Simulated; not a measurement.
# Energy cuts through the bands of monolayer LaI₃

A single sheet of LaI₃, cut from the crystal (space group Cmcm), with relaxed atoms (a = 9.879 Å and b = 4.306 Å in the plane). On the left, the states along lines of the zone; on the right, cuts at fixed wave vector, each scaled to its own maximum. Calculated with the PBEsol+U functional (a plane-wave cutoff of 420 eV and 4 × 6 × 1 k-points). Zero is the highest filled state on the path.

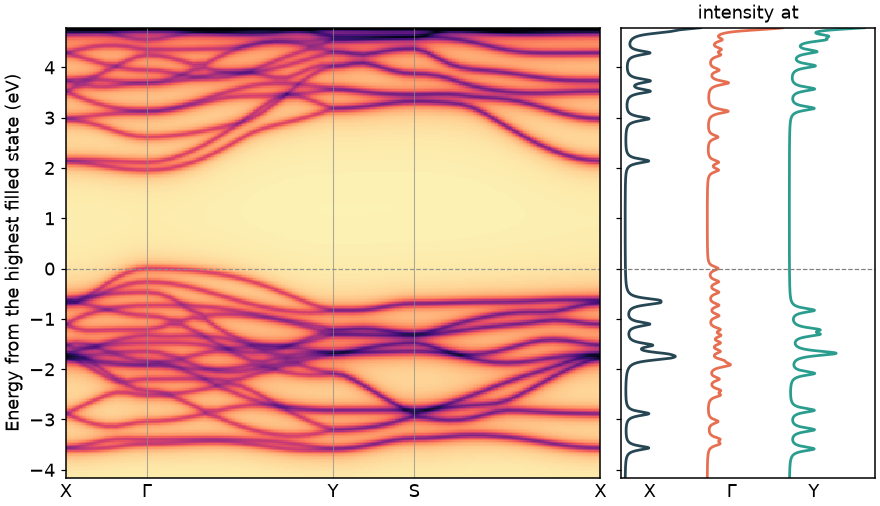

**At which energies does the curve at Y peak, counting down from zero?** At −0.83, −1.22, −1.30 and −1.69 eV (and deeper ones).

**Is this a metal or does it have a gap?** The gap on the path is 1.96 eV and direct, at Γ.

For this picture levels are drawn 100 meV wide (full width at half height), and joined by number between the computed points, so a crossing can look like a narrow gap; dark means much weight. No photoemission matrix elements are included. Photoemission itself sees only the part below zero. Whether LaI₃ takes this crystal structure at room conditions isn't tested here. Gaps from this functional are too small as a rule. Spin–orbit coupling is left out; a second run with it takes the gap on the mesh from 1.95 to 1.74 eV.

The run (SCF, states at listed k-points and DOS, PBEsol+U, LaI3, 8 atoms, k-mesh 4×6×1, cutoff 420 eV) took 34 s on 8 threads of Arm Neoverse V2, shared host.
